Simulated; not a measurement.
**Single-point calculation, with input and output: AlCl₂F**

- system: AlCl₂F (P4/mmm, 4 atoms in the cell)
- method: DFT PBE, scalar-relativistic, plane waves, PAW, no spin polarisation

The structure was made by a generator, so it may or may not be a known phase.

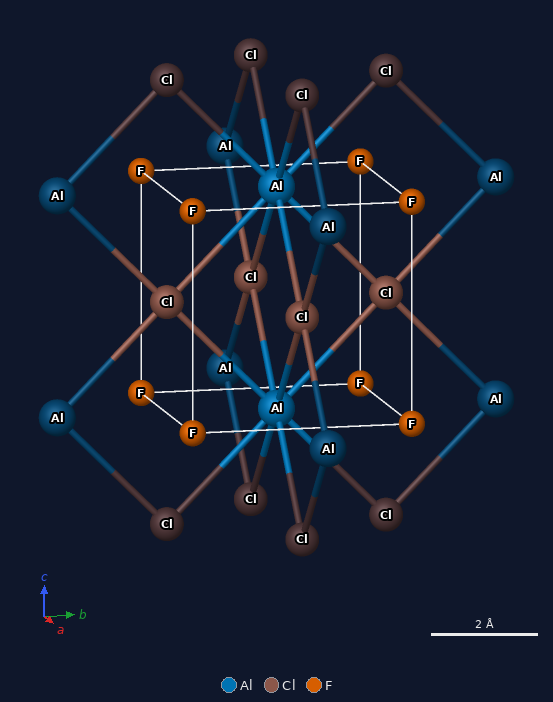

**Figure 1.** The input geometry (ball-and-stick view of the cell of the calculation, seen slightly off an axis; neighbours outside the cell are drawn fainter).

### Key numbers

```csv
quantity,value
outcome,converged
space group (tolerance 0.01 Å),P4/mmm (123)
electrons treated,24
free energy,−3503.1254 eV
Fermi energy,2.834 eV
gap on the k-point mesh,none (metallic)
pressure,−7.35 GPa
largest force (length of the vector),under 0.001 eV/Å
hardware,"1 thread of AMD EPYC (Zen 5), 64 GiB of memory available, shared host"
wall time,0.54 s
peak memory,0.35 GiB
```

### Remarks

The cell is under a tension of 7.4 GPa at this level, so it is not at its equilibrium volume.

### Input
```yaml
crystal:
  lattice:
    - [4.28381157, 0.0, 0.0]
    - [0.0, 4.28381157, 0.0]
    - [0.0, 0.0, 4.29651945]
  atoms:
    - { symbol: Al, position: [0.5, 0.5, 0.0] }
    - { symbol: Cl, position: [0.5, 0.0, 0.5] }
    - { symbol: Cl, position: [0.0, 0.5, 0.5] }
    - { symbol: F, position: [0.0, 0.0, 0.0] }
basis:
  ecutwfc: 420
kpoints:
  mp_grid: { grid: [4, 4, 4] }
hamiltonian:
  xc: pbe
scf:
  occupations: { method: gaussian, width: 0.1 }
  lower_state_search: "off"
output:
  forces: true
  stress: true
  eigenvalues: true
```

Run as:
```bash
dft run input.yaml --threads 1 --pin off --max-ram 2560MiB --backend cpu --events-out ev --progress --plain --runs-dir out
```

### Output
```
Engine: dft, x86_64-unknown-linux-gnu
Pseudopotentials: kind: paw
Pseudopotential: Al, paw, valence charge 3, recommended cutoff 420 eV (normal), Al.paw
Pseudopotential: Cl, paw, valence charge 7, recommended cutoff 420 eV (normal), Cl.paw
Pseudopotential: F, paw, valence charge 7, recommended cutoff 420 eV (normal), F.paw
Functional definition: PBE
  parameter kappa = 0.804
  parameter beta = 0.06672455060314922
  exchange = pbe_x(kappa = kappa, mu = beta*pi^2/3)
  correlation = pbe_c(beta = beta)
Crystal: 4 atoms, lattice volume = 78.846 Å³
Basis set: ecut = 420 eV, 1551 PW (Γ), exchange–correlation on 60×60×60 points (8 copies of the dense FFT grid, shifted against one another)
Bands: 16, of which v1, the nominal top of the filled ones, is band 12 counted from 1 (11 counted from 0)
Symmetry: 16 space group operations
Space group: P4/mmm (ITA 123), of the structure as read, at distance tolerance 4.3e-5 Å
k-points: 18 of 64
Non-local potential: Al, projectors of the file, l = 0: 2, l = 1: 2, l = 2: 1
Non-local potential: Cl, projectors of the file, l = 0: 2, l = 1: 2, l = 2: 2
Non-local potential: F, projectors of the file, l = 0: 2, l = 1: 2, l = 2: 1
PAW form: soft (Blöchl's): semilocal exchange-correlation on the pseudo side does not see the compensation charge
PAW one-centre angular grid: Al, 110 points (default); XC on 64 Gauss nodes
PAW one-centre angular grid: Cl, 110 points (default); XC on 64 Gauss nodes
PAW one-centre angular grid: F, 110 points (default); XC on 64 Gauss nodes
Initial density: superposition of atomic densities (neutral atoms: chi_scale 0, normalization atom), corrected by the library's trained network
Initial wavefunctions: pseudopotential atomic-orbital guess
Functional: x = pbe(κ = 0.804, μ = 0.2195149727645171), c = pbe(β = 0.06672455060314922)
SCF iter   1: F=—  HF=-3503.137742 eV  |F-HF|=—  |Δ(HF+E_count)|=         —  Δρ=9.01e-3  dr2=9.43e-2  ethr=1.77e-3  ⟨swp⟩=6.6  Hψ=1556  notcnv=0
preconditioner: auto → Kerker (q_TF=auto, 2.238 Å⁻¹)  [metal: Δε(μ)=0.022 eV  Ē_g=9.364 eV  σ=0.100 eV  W_gap=0.12  n_scr=18 (ndim 8)  ℏωp=20.5 eV  f_vac=0.000  D(μ)=7.04/eV (n_scr^D=80)]
SCF iter   2: F=—  HF=-3503.127588 eV  |F-HF|=—  |Δ(HF+E_count)|=   1.02e-2  Δρ=3.52e-3  dr2=1.79e-2  ethr=3.93e-4  ⟨swp⟩=1.0  Hψ=432  notcnv=0
SCF iter   3: F=—  HF=-3503.125561 eV  |F-HF|=—  |Δ(HF+E_count)|=   2.03e-3  Δρ=1.04e-3  dr2=1.89e-3  ethr=7.45e-5  ⟨swp⟩=1.0  Hψ=288  notcnv=0
SCF iter   4: F=—  HF=-3503.125346 eV  |F-HF|=—  |Δ(HF+E_count)|=   2.15e-4  Δρ=3.04e-4  dr2=1.09e-4  ethr=7.89e-6  ⟨swp⟩=1.0  Hψ=288  notcnv=0
SCF iter   5: F=—  HF=-3503.125336 eV  |F-HF|=—  |Δ(HF+E_count)|=   1.03e-5  Δρ=8.88e-5  dr2=1.14e-5  ethr=4.56e-7  ⟨swp⟩=1.4  Hψ=331  notcnv=0
SCF iter   6: F=—  HF=-3503.125355 eV  |F-HF|=—  |Δ(HF+E_count)|=   1.93e-5  Δρ=2.19e-5  dr2=3.26e-7  ethr=4.73e-8  ⟨swp⟩=1.7  Hψ=375  notcnv=0
SCF iter   7: F=-3503.125355 eV  HF=-3503.125355 eV  |F-HF|=4.65e-9  |Δ(HF+E_count)|=   2.42e-8  Δρ=5.65e-6  dr2=3.10e-8  ethr=4.17e-10  ⟨swp⟩=4.9  Hψ=1240  notcnv=0
SCF 1 converged in 7 iterations: F = -3503.125355 eV  dr2 = 3.10e-8
  greatest PAW one-centre occupation: 0.932 electrons in one spin orbital (limit 2), on the F atom at site 3 (counted from 0), in its partial waves of l = 0
```

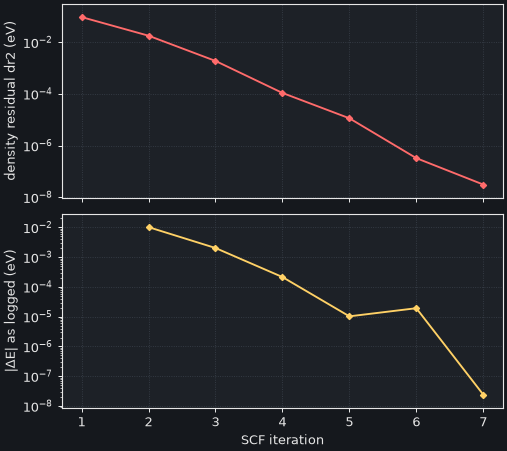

**Figure 2.** Convergence of the self-consistent field: density residual dr2 and size of the energy change against the SCF iteration. The residual falls at every step.

```
SCF converged after 7 iterations
Free energy (F): -3503.125355 eV
Harris-Foulkes:  -3503.125355 eV  (|F-HF|=4.65e-9)
Internal energy: -3503.090292 eV  (E = F + TS)
E sigma→0 (E₀):  -3503.107823 eV
Entropy (-TS):   -0.035063 eV (-8.766 meV/atom)
Fermi energy:    2.834138 eV
--- Per-component energies (eV) ---
  E_band       = -63.277731
  E_kinetic    = 538.570438
  E_local      = -1118.301945  (includes V_loc(G=0)·N_el)
  E_nonlocal   = 139.784825
  E_hartree    = 402.332633
  E_xc         = -327.791143
  E_vxc        = -367.398656  (∫ρ·V_xc dr)
  E_paw        = -1983.717122  (= ΣΔE_a)
  E_vpaw       = -60.603842  (= ΣTr[D̂ρ^β])
  E_aug_tail   = 0.002215  (compensation charges beyond the density's cutoff)
  E_ewald      = -1153.970192
  E_smearing   = -0.035063  (= −TS)
  E_closure    = -0.000000  (closes the sum)
  Σ components = -3503.125355   (vs F -3503.125355, Δ=0.00e0)
--- Forces (eV/Å), atoms counted from 1 ---
  atom   1  Al     0.00000000     0.00000000     0.00000000
  atom   2  Cl    -0.00000000     0.00000000     0.00000000
  atom   3  Cl     0.00000000     0.00000000     0.00000000
  atom   4  F      0.00000000    -0.00000000     0.00000000
  max |Σ_I F_I| component: 2.27e-30 eV/Å
--- Stress (GPa, compression-positive) ---
       -7.133999       0.000000       0.000000
        0.000000      -7.133999       0.000000
        0.000000       0.000000      -7.788294
  P = ⅓ Tr σ = -7.3521 GPa (-73.521 kbar)
--- Band table (eV; the first three rows and the last of 18) ---
  k-point 0: bands = ["-16.7668", "-11.9475", "-10.4319", "-0.8169", "-0.8169", "-0.6430", "0.7156", "1.4930", "1.6798", "1.6798", "2.5105", "2.7430", "2.7430", "8.8196", "9.1686", "9.1686"]
  k-point 1: bands = ["-16.7553", "-11.9346", "-10.4107", "-1.6483", "-0.6407", "-0.6407", "1.2009", "1.5710", "1.5710", "1.7977", "2.6544", "2.6544", "2.8455", "7.4327", "8.0336", "8.0336"]
  k-point 2: bands = ["-16.7437", "-11.9214", "-10.3893", "-2.1958", "-0.4203", "-0.4203", "0.9371", "1.3781", "1.3781", "1.9183", "2.6082", "2.6082", "4.2868", "5.7733", "7.3756", "7.3756"]
  k-point 17: bands = ["-16.7246", "-11.1083", "-11.1083", "-2.1367", "-1.1034", "-0.8420", "-0.8420", "0.7294", "2.4065", "2.4065", "2.6549", "2.7895", "3.2950", "9.0238", "9.0238", "9.5341"]
```
